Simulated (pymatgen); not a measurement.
# How thermal motion changes the powder pattern of LiVO₃

LiVO₃, monoclinic, space group C2 (No. 5), with a = 5.259 Å, b = 8.388 Å, c = 5.366 Å and β = 114.2° (computed by DFT). The lines were computed for X-rays of 1 Å by kinematic theory, once with the atoms at rest and then with B factors that average 0.73 Å², 1.46 Å² and 2.92 Å². Each pattern is scaled to its strongest line; the right panel compares each line with its height for atoms at rest, relative to the line at the lowest angle.

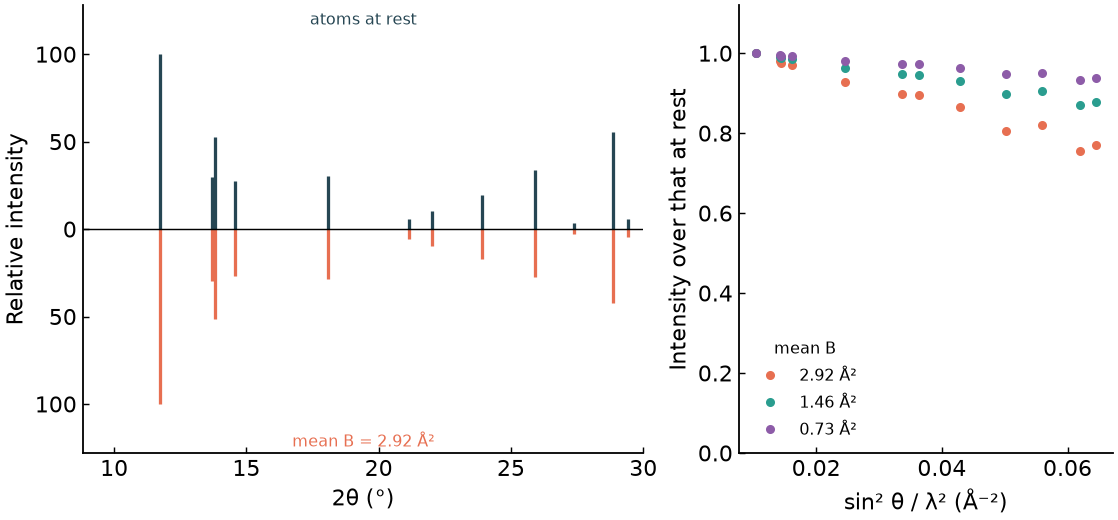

Thermal motion leaves every line where it is and weakens it by exp(−2B sin² θ/λ²), the more the higher the angle. (222̄) at 29.42°, the line at the highest angle that all runs share, keeps 77 % of its intensity when B averages 2.92 Å², measured against (001) at 11.73°. The formula with that mean B gives 73 %. The difference comes from the atoms' unlike B factors, which weigh differently in each line. The run says nothing on whether this crystal structure is the stable one.

Measured cost of the runs behind these results (pymatgen, X-ray powder pattern, LiVO3): 4 runs, 1.3 s each, on 1 thread of Arm Neoverse V2, shared host.
